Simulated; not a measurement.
# C2H4OS: single points with varied inputs, part 2 of 2

Gaussian basis; the settings change from run to run. Earlier steps stand in the parts before.

## Step 7: r2SCAN0/def2-TZVPD

This run has atoms shaken by 0.15 Å, a grid of angular degree 23.

File in.yaml:

```yaml
crystal:
  periodic: [false, false, false]
  atoms:
    - {symbol: S, position_ang: [-1.795691, 0.379412, -0.779241]}
    - {symbol: C, position_ang: [0.045354, 0.608515, -0.431809]}
    - {symbol: C, position_ang: [0.635682, -0.688918, 0.179010]}
    - {symbol: O, position_ang: [0.225763, 0.539168, 1.338552]}
    - {symbol: H, position_ang: [-1.924111, -0.390150, -0.049764]}
    - {symbol: H, position_ang: [0.747556, 1.461546, -0.730540]}
    - {symbol: H, position_ang: [1.825828, -0.573219, -0.132605]}
    - {symbol: H, position_ang: [0.335292, -1.181456, 0.374235]}
basis:
  gaussian: {orbitals: def2-TZVPD, final_grid: {core_spheres: 8, valence_spheres: 7, degree: 23}}
hamiltonian: {xc: {name: r2SCAN0}}
output: {forces: true}
```

On the command line:

```console
$ dft run in.yaml --threads 2 --pin off --events-out ev --progress --plain --max-ram 4352MiB
```

What it wrote:

```text
Functional definition: r2SCAN0
  name "r2SCAN0"
  cite "Bursch, Neugebauer, Ehlert & Grimme, J. Chem. Phys. 156, 134105 (2022) doi:10.1063/5.0086040"
  cite "Furness, Kaplan, Ning, Perdew & Sun, J. Phys. Chem. Lett. 11, 8208 (2020) doi:10.1021/acs.jpclett.0c02405"
  cite "Furness, Kaplan, Ning, Perdew & Sun, J. Phys. Chem. Lett. 11, 9248 (2020) doi:10.1021/acs.jpclett.0c03077"
  parent r2scan
  parameter a = 0.25
  parameter k0 = 0.174
  parameter k1 = 0.065
  parameter a1 = 4.9479
  exchange = (1 - a)*r2scan_x(k0 = k0, k1 = k1, a1 = a1) + a*exact_x
  correlation = r2scan_c
1051 factors; their error is unknown
mean field evaluation 1: about -14996.0343 eV, gradient 5.1e1 eV
mean field evaluation 2: about -14991.5501 eV, gradient 6.7e1 eV
mean field evaluation 4: about -15001.7752 eV, gradient 8.4e0 eV
mean field evaluation 8: about -15001.9157 eV, gradient 1.5e-1 eV
mean field evaluation 16: about -15001.9342 eV, gradient 4.5e-4 eV
mean field -15001.93420078 eV, -551.3109132023 hartree, gradient 2.8e-5 eV, S^2 0.000000; 0 other end points of the search recorded, 0 dependent functions left out
the calculation of the forces begins
reference -15001.93421713 eV, -551.3109138033 hartree; 20, 20 occupied and 176, 176 virtual orbitals, 1051 factors
Total energy: -15001.93421713 eV, -551.3109138033 hartree
Atom 0 at    -1.795691     0.379412    -0.779241 Å, force     3.713639    12.365487   -10.816156 eV/Å
Atom 1 at     0.045354     0.608515    -0.431809 Å, force    -0.984180    -2.942292     5.058724 eV/Å
Atom 2 at     0.635682    -0.688918     0.179010 Å, force    44.599726    75.500040   -26.318485 eV/Å
Atom 3 at     0.225763     0.539168     1.338552 Å, force     0.900075    -2.409755    -5.945372 eV/Å
Atom 4 at    -1.924111    -0.390150    -0.049764 Å, force    -1.462160   -11.093415    10.580091 eV/Å
Atom 5 at     0.747556     1.461546    -0.730540 Å, force    -1.706565    -1.606856    -0.059497 eV/Å
Atom 6 at     1.825828    -0.573219    -0.132605 Å, force    -3.405616    -1.366071     1.679673 eV/Å
Atom 7 at     0.335292    -1.181456     0.374235 Å, force   -41.654918   -68.447138    25.821023 eV/Å
Dipole moment:     0.223933    -0.263790    -0.453972 e Å
```

Run time: 4.3 s. Hardware: 2 threads of Arm Neoverse V1, shared host.

Largest force 91.554 eV/Å, dipole 2.74 D.

## Step 8: B97/cc-pVDZ

File in.yaml:

```yaml
crystal:
  periodic: [false, false, false]
  atoms:
    - {symbol: S, position_ang: [-1.681301, 0.532426, -0.788085]}
    - {symbol: C, position_ang: [0.023174, 0.602563, -0.280726]}
    - {symbol: C, position_ang: [0.766006, -0.514343, 0.283575]}
    - {symbol: O, position_ang: [0.345501, 0.583370, 1.089116]}
    - {symbol: H, position_ang: [-1.999585, -0.563886, -0.081369]}
    - {symbol: H, position_ang: [0.551979, 1.348723, -0.870388]}
    - {symbol: H, position_ang: [1.838734, -0.593802, 0.124585]}
    - {symbol: H, position_ang: [0.247692, -1.452253, 0.467491]}
basis:
  gaussian: {orbitals: cc-pVDZ}
hamiltonian: {xc: {name: B97}}
output: {forces: true}
```

Launched as before.

What it wrote:

```text
Functional definition: B97
  name "B97"
  cite "Becke, J. Chem. Phys. 107, 8554 (1997) doi:10.1063/1.475007"
  parameter cx = 0.1943
  parameter cx0 = 0.8094
  parameter cx1 = 0.5073
  parameter cx2 = 0.7481
  parameter css0 = 0.1737
  parameter css1 = 2.3487
  parameter css2 = -2.4868
  parameter cos0 = 0.9454
  parameter cos1 = 0.7471
  parameter cos2 = -4.5961
  exchange = spin_sum(e_x_unif_s*poly(b97_u_x, cx0, cx1, cx2)) + cx*exact_x
  correlation = spin_sum(e_c_pw_same_spin*poly(b97_u_same, css0, css1, css2))
      + integral(e_c_pw_opposite_spin*poly(b97_u_opposite, cos0, cos1, cos2))
757 factors; integrals over basis functions are off by at most 9.6e-4 eV
mean field evaluation 1: about -15014.4621 eV, gradient 3.5e1 eV
mean field evaluation 2: about -15012.6010 eV, gradient 4.7e1 eV
mean field evaluation 4: about -15017.2815 eV, gradient 2.8e0 eV
mean field evaluation 8: about -15017.4857 eV, gradient 2.7e-1 eV
mean field evaluation 16: about -15017.4859 eV, gradient 4.8e-5 eV
mean field -15017.48591308 eV, -551.8824280881 hartree, gradient 4.8e-5 eV, S^2 0.000000; 0 other end points of the search recorded, 0 dependent functions left out
the calculation of the forces begins
reference -15017.48593041 eV, -551.8824287249 hartree; 20, 20 occupied and 60, 60 virtual orbitals, 757 factors
Total energy: -15017.48593041 eV, -551.8824287249 hartree
Atom 0 at    -1.681301     0.532426    -0.788085 Å, force    -0.631851     0.315728    -0.471613 eV/Å
Atom 1 at     0.023174     0.602563    -0.280726 Å, force     0.115899     0.257862    -0.204098 eV/Å
Atom 2 at     0.766006    -0.514343     0.283575 Å, force     0.272269    -0.422102     0.039635 eV/Å
Atom 3 at     0.345501     0.583370     1.089116 Å, force    -0.037578     0.336467     0.678047 eV/Å
Atom 4 at    -1.999585    -0.563886    -0.081369 Å, force    -0.127197    -0.326131     0.225947 eV/Å
Atom 5 at     0.551979     1.348723    -0.870388 Å, force     0.168191     0.276235    -0.238861 eV/Å
Atom 6 at     1.838734    -0.593802     0.124585 Å, force     0.399456    -0.062944    -0.076032 eV/Å
Atom 7 at     0.247692    -1.452253     0.467491 Å, force    -0.159188    -0.375113     0.046975 eV/Å
Dipole moment:     0.184864    -0.304713    -0.162667 e Å
```

Wall time 3.7 s (2 threads of Arm Neoverse V1, shared host).

Largest force 0.849 eV/Å, dipole 1.88 D.

## Step 9: B3LYP/def2-TZVP

Set apart from the defaults: D4 dispersion, relativity set to none, the search for lower states set to off.

in.yaml, as its differences from that of step 8:

```diff
@@ -12,4 +12,4 @@
 basis:
-  gaussian: {orbitals: cc-pVDZ}
-hamiltonian: {xc: {name: B97}}
-output: {forces: true}
+  gaussian: {orbitals: def2-TZVP}
+hamiltonian: {xc: {name: B3LYP}, dispersion: d4, pseudopotentials: {relativity: none}}
+scf: {lower_state_search: off}
```

Launched as before.

What it wrote:

```text
Functional definition: B3LYP
  name "B3LYP"
  cite "Stephens, Devlin, Chabalowski & Frisch, J. Phys. Chem. 98, 11623 (1994) doi:10.1021/j100096a001"
  cite "Becke, Phys. Rev. A 38, 3098 (1988) doi:10.1103/PhysRevA.38.3098"
  cite "Lee, Yang & Parr, Phys. Rev. B 37, 785 (1988) doi:10.1103/PhysRevB.37.785"
  cite "Vosko, Wilk & Nusair, Can. J. Phys. 58, 1200 (1980) doi:10.1139/p80-159"
  parameter a0 = 0.2
  parameter ax = 0.72
  parameter ac = 0.81
  exchange = (1 - a0 - ax)*slater_x + ax*b88_x + a0*exact_x
  correlation = (1 - ac)*vwn_rpa_c + ac*lyp_c
these checks for a lower state are left out or cut short: stability, starts, cluster_reference, orbital_swaps, neighbouring_geometries, increment
958 factors; their error is unknown
mean field evaluation 1: about -15017.4910 eV, gradient 4.9e1 eV
mean field evaluation 2: about -15011.0892 eV, gradient 7.4e1 eV
mean field evaluation 4: about -15022.6219 eV, gradient 5.4e0 eV
mean field evaluation 8: about -15022.6791 eV, gradient 5.0e-1 eV
mean field evaluation 16: about -15022.6795 eV, gradient 1.2e-5 eV
mean field -15022.67945330 eV, -552.0732871708 hartree, gradient 2.9e-6 eV, S^2 0.000000; 0 other end points of the search recorded, 0 dependent functions left out
reference -15022.67968169 eV, -552.0732955641 hartree; 20, 20 occupied and 134, 134 virtual orbitals, 958 factors
Total energy: -15022.91143484 eV, -552.0818123352 hartree
Checks for a lower state left out: stability, starts, cluster_reference, orbital_swaps, neighbouring_geometries, increment
```

It took 1.4 s on 2 threads of Arm Neoverse V1, shared host.

## Step 10: RPBE/6-31G

Options: density fitting with cc-pVTZ-jkfit, high accuracy.

in.yaml, as its differences from that of step 9:

```diff
@@ -12,4 +12,5 @@
 basis:
-  gaussian: {orbitals: def2-TZVP}
-hamiltonian: {xc: {name: B3LYP}, dispersion: d4, pseudopotentials: {relativity: none}}
-scf: {lower_state_search: off}
+  gaussian: {orbitals: 6-31G, fitting: {mean_field: cc-pVTZ-jkfit}}
+hamiltonian: {xc: {name: RPBE}}
+accuracy: high
+output: {forces: true}
```

Launched as before.

What it wrote:

```text
Functional definition: RPBE
  name "RPBE"
  cite "Hammer, Hansen & Nørskov, Phys. Rev. B 59, 7413 (1999) doi:10.1103/PhysRevB.59.7413"
  cite "Perdew, Burke & Ernzerhof, Phys. Rev. Lett. 77, 3865 (1996) doi:10.1103/PhysRevLett.77.3865"
  parameter kappa = 0.804
  parameter beta = 0.06672455060314922
  exchange = rpbe_x(kappa = kappa, mu = beta*pi^2/3)
  correlation = pbe_c(beta = beta)
478 factors; integrals over basis functions are off by at most 2.7e-3 eV
mean field evaluation 1: about -15013.0056 eV, gradient 3.7e1 eV
mean field evaluation 2: about -15006.9535 eV, gradient 6.5e1 eV
mean field evaluation 4: about -15016.2386 eV, gradient 3.1e0 eV
mean field evaluation 8: about -15016.2612 eV, gradient 7.0e-2 eV
mean field evaluation 16: about -15016.2612 eV, gradient 6.2e-7 eV
mean field -15016.26122165 eV, -551.8374215081 hartree, gradient 8.5e-8 eV, S^2 0.000000; 0 other end points of the search recorded, 0 dependent functions left out
the calculation of the forces begins
reference -15016.26122389 eV, -551.8374215906 hartree; 20, 20 occupied and 28, 28 virtual orbitals, 478 factors
Total energy: -15016.26122389 eV, -551.8374215906 hartree
Atom 0 at    -1.681301     0.532426    -0.788085 Å, force    -1.563041     0.837447    -1.190176 eV/Å
Atom 1 at     0.023174     0.602563    -0.280726 Å, force     0.620574     0.866250    -1.980746 eV/Å
Atom 2 at     0.766006    -0.514343     0.283575 Å, force     1.142624    -2.239827    -0.787240 eV/Å
Atom 3 at     0.345501     0.583370     1.089116 Å, force    -0.182510     1.804663     3.709058 eV/Å
Atom 4 at    -1.999585    -0.563886    -0.081369 Å, force    -0.341632    -0.894188     0.581719 eV/Å
Atom 5 at     0.551979     1.348723    -0.870388 Å, force     0.059057     0.177556    -0.241727 eV/Å
Atom 6 at     1.838734    -0.593802     0.124585 Å, force     0.322776    -0.161516    -0.089281 eV/Å
Atom 7 at     0.247692    -1.452253     0.467491 Å, force    -0.057848    -0.390385    -0.001607 eV/Å
Dipole moment:     0.228972    -0.380452    -0.164693 e Å
```

Wall time 1.6 s (2 threads of Arm Neoverse V1, shared host).

Largest force 4.129 eV/Å, dipole 2.27 D.

## Step 11: All runs side by side

| level | charge | multiplicity | geometry | functions | energy (eV) | time |
| --- | --- | --- | --- | --- | --- | --- |
| BHLYP/pcseg-2 | 0 | 1 | relaxed, point charge | 180 | -15020.038 | 2.5 s |
| wB97X/def2-TZVPP | 0 | 1 | relaxed | 191 | -15021.101 | 14 s |
| r2SCANh/def2-TZVP | 0 | 1 | relaxed | 154 | -15018.859 | 1.9 s |
| r2SCAN0/6-31++G** | 1 | 2 | shaken, point charge | 104 | -15003.990 | 6 s |
| CAM-B3LYP/aug-cc-pVDZ | 0 | 1 | relaxed | 132 | -15019.077 | 5.5 s |
| r2SCAN0/def2-TZVPD | 0 | 1 | shaken | 196 | -15001.934 | 4.3 s |
| B97/cc-pVDZ | 0 | 1 | relaxed | 80 | -15017.486 | 3.7 s |
| B3LYP/def2-TZVP | 0 | 1 | relaxed | 154 | -15022.911 | 1.4 s |
| RPBE/6-31G | 0 | 1 | relaxed | 48 | -15016.261 | 1.6 s |

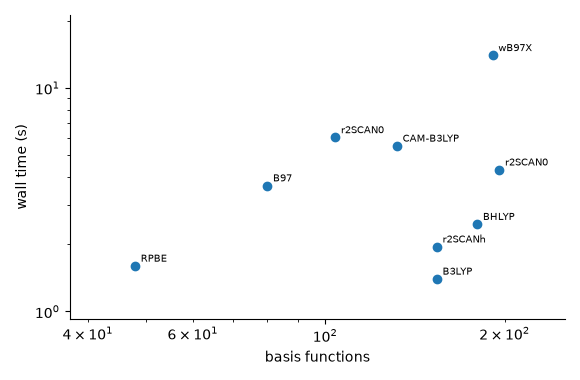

Wall time against the number of basis functions (shared host).

## Step 12: Summary of results

The summary covers parts 1 to 2.

```
                                         quantity                   value
                                             runs                       9
                                         quickest  B3LYP/def2-TZVP, 1.4 s
                                          slowest  wB97X/def2-TZVPP, 14 s
spread of total energies, same state and geometry                  6.7 eV
                  dipole, same state and geometry          1.88 to 2.27 D
```

In words: wB97X/def2-TZVPP took 10 times as long as B3LYP/def2-TZVP. The jobs differ in tasks and options as well as level. The totals spread over 7 eV; they can't be compared across methods or bases. At the PBE0-D4/def2-TZVP geometry and in the same state, runs without warnings or point charges leave forces up to 4.13 eV/Å (RPBE/6-31G), against 91.6 eV/Å where the atoms were moved. At that geometry and state the dipole changes by 21 % between the lowest and highest value.
